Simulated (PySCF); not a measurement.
# 1,4-Dichlorobutane (C₄H₈Cl₂): electronic excitations at several levels of theory, part 2 of 2

PySCF 2.14.0. Atoms count from 0. The steps go on from the part before.

## Step 6: Excited states and response: PBE0/6-31G*

Job settings and geometry (Å):

```
{"job": {"kind": "uv", "xc": "PBE0", "basis": "6-31G*"}, "charge": 0, "multiplicity": 1}
Cl     2.298388     0.712381     0.825911
C      1.301930     0.636846    -0.666398
C      0.453216    -0.614633    -0.732832
C     -0.465893    -0.836806     0.462548
C     -1.298110     0.362013     0.864777
Cl    -2.289685     0.995780    -0.491813
H      0.680889     1.543362    -0.678344
H      1.999533     0.688290    -1.512619
H      1.101870    -1.496285    -0.856577
H     -0.154236    -0.533270    -1.650701
H      0.140921    -1.106773     1.343729
H     -1.126050    -1.693703     0.254564
H     -0.665054     1.191775     1.208853
H     -1.997138     0.107209     1.672142
```

With the program's defaults for keys left out, this is: TDDFT PBE0/6-31G*, vertical, gas phase, core orbitals frozen in the response.

What it wrote:

```text
coarse grid: 12552 points
cycle   1  E = -1077.1420197538  dE =  4.284e-01  |g| = 3.130e-01  |ddm| = 3.281e+00
cycle   2  E = -1077.1481893948  dE = -6.170e-03  |g| = 2.979e-01  |ddm| = 8.052e-01
cycle   3  E = -1077.1717963918  dE = -2.361e-02  |g| = 4.129e-02  |ddm| = 3.620e-01
cycle   4  E = -1077.1721739385  dE = -3.775e-04  |g| = 1.415e-02  |ddm| = 4.768e-02
cycle   5  E = -1077.1722209153  dE = -4.698e-05  |g| = 4.217e-03  |ddm| = 1.658e-02
cycle   6  E = -1077.1722252783  dE = -4.363e-06  |g| = 9.543e-04  |ddm| = 5.928e-03
final grid: 111304 points
cycle   7  E = -1077.1159589313  dE = -2.980e-05  |g| = 8.191e-03  |ddm| = 2.409e-02
cycle   8  E = -1077.1159495314  dE =  9.400e-06  |g| = 1.024e-02  |ddm| = 1.811e-02
cycle   9  E = -1077.1159768462  dE = -2.731e-05  |g| = 8.214e-04  |ddm| = 1.063e-02
cycle  10  E = -1077.1159770334  dE = -1.872e-07  |g| = 1.397e-04  |ddm| = 1.353e-03
cycle  11  E = -1077.1159770380  dE = -4.551e-09  |g| = 4.591e-05  |ddm| = 1.685e-04
cycle  12  E = -1077.1159770385  dE = -5.002e-10  |g| = 1.088e-05  |ddm| = 5.087e-05
converged SCF energy = -1077.1159770385

Static polarisability (au): isotropic 60.138, principal 52.310 55.195 72.908

Singlet excitations
state   eV       nm        f      main configurations
  1   7.6411    162.3   0.00087   H->L 0.75, H-2->L+1 0.24
  2   7.6853    161.3   0.00002   H->L+1 0.44, H-2->L 0.29, H-1->L 0.19
  3   7.7039    160.9   0.00000   H-1->L 0.52, H-3->L+1 0.21, H->L+1 0.14
  4   7.7559    159.9   0.00019   H-1->L+1 0.57, H-3->L 0.42
  5   8.6373    143.5   0.00000   H-2->L 0.57, H->L+1 0.41
  6   8.6604    143.2   0.00022   H-3->L 0.57, H-1->L+1 0.42
  7   8.7042    142.4   0.00020   H-2->L+1 0.75, H->L 0.24
  8   8.7058    142.4   0.00011   H-3->L+1 0.71, H-1->L 0.27
  9   9.4212    131.6   0.00145   H->L+2 0.95
 10   9.4936    130.6   0.00094   H-1->L+2 0.82, H-4->L 0.15

Triplet excitations (Tamm-Dancoff, eV): 6.8104 6.8376 6.8714 6.8962
```

Wall time 21 s (1 thread of Arm Neoverse N1, shared host); peak memory 0.62 GiB.

This run: HOMO -8.24 eV, LUMO 1.05 eV; lowest singlet 7.64 eV.

## Step 7: Excited states and response: PBE0/def2-SVP

The job, as its differences from that of step 6:

```diff
@@ -1,2 +1,2 @@
-{"job": {"kind": "uv", "xc": "PBE0", "basis": "6-31G*"}, "charge": 0, "multiplicity": 1}
+{"job": {"kind": "uv", "xc": "PBE0", "basis": "def2-SVP"}, "charge": 0, "multiplicity": 1}
 Cl     2.298388     0.712381     0.825911
```

Level: TDDFT PBE0/def2-SVP, vertical, gas phase, core orbitals frozen in the response.

What it wrote:

```text
coarse grid: 12552 points
cycle   1  E = -1076.6132922446  dE =  3.713e-01  |g| = 2.987e-01  |ddm| = 3.677e+00
cycle   2  E = -1076.6178146081  dE = -4.522e-03  |g| = 2.898e-01  |ddm| = 8.389e-01
cycle   3  E = -1076.6387133902  dE = -2.090e-02  |g| = 4.598e-02  |ddm| = 3.966e-01
cycle   4  E = -1076.6391890712  dE = -4.757e-04  |g| = 1.526e-02  |ddm| = 5.530e-02
cycle   5  E = -1076.6392419071  dE = -5.284e-05  |g| = 4.943e-03  |ddm| = 1.900e-02
cycle   6  E = -1076.6392480346  dE = -6.128e-06  |g| = 8.611e-04  |ddm| = 7.460e-03
final grid: 111304 points
cycle   7  E = -1076.7540128895  dE = -3.623e-05  |g| = 7.535e-03  |ddm| = 4.295e-02
cycle   8  E = -1076.7540047094  dE =  8.180e-06  |g| = 9.414e-03  |ddm| = 1.758e-02
cycle   9  E = -1076.7540278505  dE = -2.314e-05  |g| = 8.900e-04  |ddm| = 1.057e-02
cycle  10  E = -1076.7540280555  dE = -2.050e-07  |g| = 1.347e-04  |ddm| = 1.813e-03
cycle  11  E = -1076.7540280592  dE = -3.770e-09  |g| = 5.880e-05  |ddm| = 1.894e-04
cycle  12  E = -1076.7540280601  dE = -8.313e-10  |g| = 9.471e-06  |ddm| = 6.431e-05
converged SCF energy = -1076.7540280601

Static polarisability (au): isotropic 60.308, principal 53.350 57.178 70.397

Singlet excitations
state   eV       nm        f      main configurations
  1   7.8234    158.5   0.00017   H->L 0.74, H-2->L+1 0.17
  2   7.8660    157.6   0.00000   H->L+1 0.41, H-2->L 0.30, H-1->L 0.15
  3   7.9117    156.7   0.00000   H-1->L 0.56, H-3->L+1 0.18, H-2->L 0.10
  4   7.9556    155.8   0.00105   H-1->L+1 0.47, H-3->L 0.40, H-1->L+2 0.10
  5   8.6071    144.0   0.00107   H->L+1 0.46, H-2->L 0.24, H->L+2 0.23
  6   8.6937    142.6   0.00239   H-1->L+1 0.48, H-3->L 0.30, H-1->L+2 0.16
  7   8.7975    140.9   0.00130   H-2->L+1 0.79, H->L 0.16
  8   8.8164    140.6   0.00065   H-3->L+1 0.75, H-1->L 0.22
  9   8.9372    138.7   0.00124   H->L+2 0.62, H-2->L 0.34
 10   8.9965    137.8   0.00463   H-1->L+2 0.70, H-3->L 0.26

Triplet excitations (Tamm-Dancoff, eV): 6.9961 7.0233 7.0732 7.0995
```

It took 27 s on 1 thread of Arm Neoverse N1, shared host; peak memory 0.69 GiB.

Key values: HOMO -8.12 eV, LUMO 1.36 eV; lowest singlet 7.82 eV.

## Step 8: TDDFT and polarisability: PBE0/def2-TZVP

The job, as its differences from that of step 7:

```diff
@@ -1,2 +1,2 @@
-{"job": {"kind": "uv", "xc": "PBE0", "basis": "def2-SVP"}, "charge": 0, "multiplicity": 1}
+{"job": {"kind": "uv", "xc": "PBE0", "basis": "def2-TZVP"}, "charge": 0, "multiplicity": 1}
 Cl     2.298388     0.712381     0.825911
```

With the program's defaults for keys left out, this is: TDDFT PBE0/def2-TZVP, vertical, gas phase, core orbitals frozen in the response.

What it wrote:

```text
coarse grid: 12552 points
cycle   1  E = -1077.2192356306  dE =  4.068e-01  |g| = 3.177e-01  |ddm| = 2.738e+00
cycle   2  E = -1077.2237785163  dE = -4.543e-03  |g| = 3.127e-01  |ddm| = 7.155e-01
cycle   3  E = -1077.2467403488  dE = -2.296e-02  |g| = 4.476e-02  |ddm| = 3.287e-01
cycle   4  E = -1077.2470903461  dE = -3.500e-04  |g| = 2.087e-02  |ddm| = 4.729e-02
cycle   5  E = -1077.2471869833  dE = -9.664e-05  |g| = 4.239e-03  |ddm| = 1.771e-02
cycle   6  E = -1077.2471902444  dE = -3.261e-06  |g| = 2.289e-03  |ddm| = 6.899e-03
final grid: 111304 points
cycle   7  E = -1077.2391707954  dE = -7.458e-05  |g| = 1.001e-02  |ddm| = 7.919e-02
cycle   8  E = -1077.2391517604  dE =  1.903e-05  |g| = 1.303e-02  |ddm| = 2.312e-02
cycle   9  E = -1077.2391944677  dE = -4.271e-05  |g| = 1.444e-03  |ddm| = 1.322e-02
cycle  10  E = -1077.2391948890  dE = -4.213e-07  |g| = 2.267e-04  |ddm| = 2.247e-03
cycle  11  E = -1077.2391948990  dE = -1.001e-08  |g| = 9.907e-05  |ddm| = 3.173e-04
cycle  12  E = -1077.2391949013  dE = -2.238e-09  |g| = 1.760e-05  |ddm| = 8.318e-05
cycle  13  E = -1077.2391949013  dE = -7.549e-11  |g| = 2.923e-06  |ddm| = 2.482e-05
converged SCF energy = -1077.2391949013

Static polarisability (au): isotropic 71.502, principal 63.653 67.358 83.496

Singlet excitations
state   eV       nm        f      main configurations
  1   7.4480    166.5   0.00335   H->L 0.75, H-2->L+1 0.16
  2   7.5089    165.1   0.00247   H->L+1 0.35, H-2->L 0.27, H-1->L 0.22
  3   7.5325    164.6   0.00084   H-1->L 0.49, H-3->L+1 0.15, H-2->L 0.14
  4   7.5810    163.5   0.00323   H-1->L+1 0.47, H-3->L 0.40, H-1->L+2 0.10
  5   8.2223    150.8   0.00402   H->L+1 0.46, H->L+2 0.29, H-2->L 0.18
  6   8.3115    149.2   0.00261   H-1->L+1 0.48, H-3->L 0.25, H-1->L+2 0.22
  7   8.4433    146.8   0.00335   H-2->L+1 0.80, H->L 0.16
  8   8.4452    146.8   0.00155   H-3->L+1 0.75, H-1->L 0.22
  9   8.5361    145.2   0.00157   H->L+2 0.55, H-2->L 0.39
 10   8.5851    144.4   0.00598   H-1->L+2 0.64, H-3->L 0.32

Triplet excitations (Tamm-Dancoff, eV): 6.6719 6.7010 6.7368 6.7660
```

Run time: 70 s. Hardware: 1 thread of Arm Neoverse N1, shared host; peak memory 1 GiB.

This run: HOMO -8.29 eV, LUMO 0.78 eV; lowest singlet 7.45 eV.

## Step 9: Side by side: electronic excitations

Excitations and ground-state properties, with basis size and wall time:

```csv
run,lowest singlet (eV),brightest (eV),f,gap (eV),α (Å³),μ (D),functions,time
CAM-B3LYP/def2-SVPD,7.39,8.39,0.063,11.02,11.36,1.20,198,3.7 min
wB97X-D/def2-SVPD,7.47,8.65,0.069,12.37,11.31,1.22,198,4.2 min
LC-wPBE/def2-SVPD,7.65,9.08,0.083,13.56,11.06,1.21,198,4.8 min
PBE0/6-31G*,7.64,9.42,0.001,9.29,8.91,1.22,108,21 s
PBE0/def2-SVP,7.82,9.00,0.005,9.48,8.94,1.02,132,27 s
PBE0/def2-TZVP,7.45,8.59,0.006,9.08,10.60,1.15,246,70 s
```

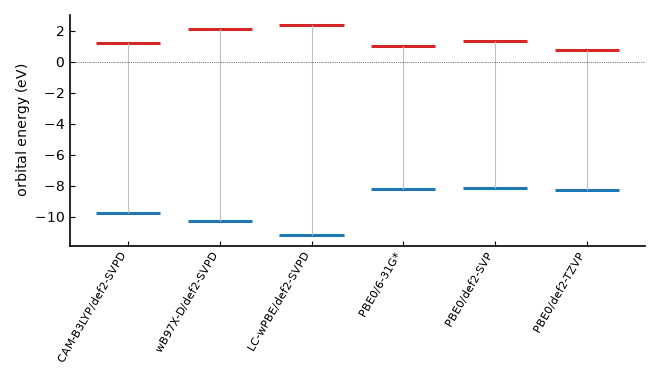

HOMO (blue) and LUMO (red) run by run.

Measured dipole: 2.22 D (gas; NIST CCCBDB Release 22 (SRD 101), experimental dipoles).

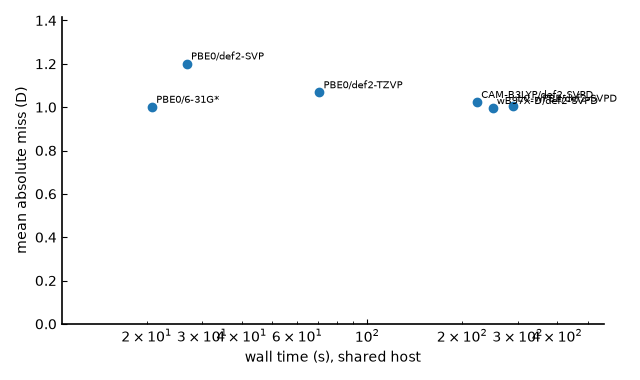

Cost against miss for the measured dipole.

## Step 10: What came out

The summary covers parts 1 to 2.

| quantity | value |
| --- | --- |
| point group | C2 |
| rotational constants (main isotopes) | 4.40, 1.03, 1.01 GHz |
| lowest singlet (CAM-B3LYP/def2-SVPD) | 7.39 eV (168 nm), f = 0.006 |
| brightest single state of those computed | state 8, 8.39 eV, f = 0.063 |
| lowest triplet | 6.73 eV |
| vertical ionisation energy (ΔSCF) | 10.71 eV |
| range of the lowest singlet | 7.39 to 7.82 eV |

In words: Single values in the summary come from the first run of each kind that ended normally (CAM-B3LYP/def2-SVPD), which need not be the best level. The start was shaken at random, so part of the energy gained undoes that. The optimisation took 7 steps and gained 0.652 eV; among the close pairs (by a distance rule), C2–H9 changed most, from 1.021 to 1.104 Å. No frequency check was run at this level, so the end point may be a saddle. The first singlet state (HOMO→LUMO 0.55, HOMO−2→LUMO+2 0.26) lies at 7.39 eV and is weak; of the 10 states computed, the strongest absorption comes from state 8 at 8.39 eV. The lowest triplet lies 0.66 eV below the lowest singlet (triplets in Tamm-Dancoff, singlets in full TDDFT). The orbital energy would give 9.79 eV for ionisation, ΔSCF gives 10.71 eV. The dipole moment, 1.20 D, compares with 2.22 D measured (one conformer here). The lowest singlet runs from 7.39 eV (CAM-B3LYP/def2-SVPD) to 7.82 eV (PBE0/def2-SVP), while the orbital gap spans 9.08 to 13.56 eV. The lowest state need not be the same one in every run. For the measured dipole, wB97X-D/def2-SVPD misses least (1.00 D, 4.2 min) and PBE0/def2-SVP most (1.20 D, 27 s); the quickest, PBE0/6-31G*, misses by 1.00 D in 21 s. One molecule ranks no method: errors cancel, and vibration and temperature are missing from all runs.
